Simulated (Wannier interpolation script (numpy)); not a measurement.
# The intrinsic spin Hall effect of Hf

Hafnium (Hf) in the hexagonal space group P6₃/mmc; a = 3.197 Å and c = 5.058 Å. The run is a PBE calculation with spin–orbit coupling in Quantum ESPRESSO; Wannier functions (5 × 5 × 3 k-points) carry it to the 90 × 90 × 54 points of the sum, with Fermi occupations at 300 K. In σ^z_xy the upper letter is the direction of the spin, the lower ones those of current and field. The unit, (ħ/e) S/cm, gives half the numbers of ħ/2e. Here x lies along a and z along c.

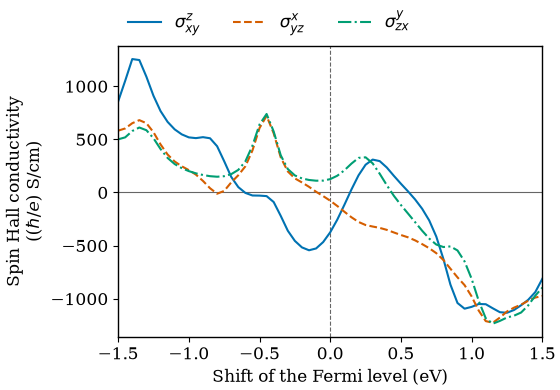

At the Fermi level the component σ^z_xy is −374 (ħ/e) S/cm. It is sensitive to the filling: within 0.1 eV to either side it ranges from −527 to −116 (ħ/e) S/cm. σ^z_xy changes sign at about −0.60, +0.15 and +0.55 eV. σ^z_xy lies farthest from zero at −1.40 eV, with 1260 (ħ/e) S/cm. Other potentials or Wannier functions can move such values by a tenth or more. Small kinks in the curve can come from the finite mesh. The other components shown are σ^x_yz = −77 and σ^y_zx = 126 (ħ/e) S/cm at the Fermi level, so the response depends on how spin and current lie to the crystal axes. The horizontal axis shifts the Fermi level through fixed bands, a rough stand-in for doping or alloying. Only the intrinsic part is computed, which comes from the bands of the perfect crystal; scattering at impurities adds to it in experiment.

Measured cost of this study's runs, whether or not they are used above (PBE, spin-orbit, Hf, 2 atoms, cutoff 666.7 eV), on shared hosts:

| program | run | k-mesh | hardware | wall time |
| --- | --- | --- | --- | --- |
| Quantum ESPRESSO's pw.x | SCF | 8×8×4 | 4 MPI ranks of Arm Neoverse V2 | 25 s |
| Quantum ESPRESSO's pw.x | states at fixed density | 5×5×3 | 4 MPI ranks of Arm Neoverse V2 | 1.7 min |
| Wannier interpolation script | sums over meshes up to 90×90×54 | 5×5×3 | 4 threads of Arm Neoverse V2 | 39 s |

Each time is that of one step. Some steps read the files of earlier runs, which need not all be listed here.
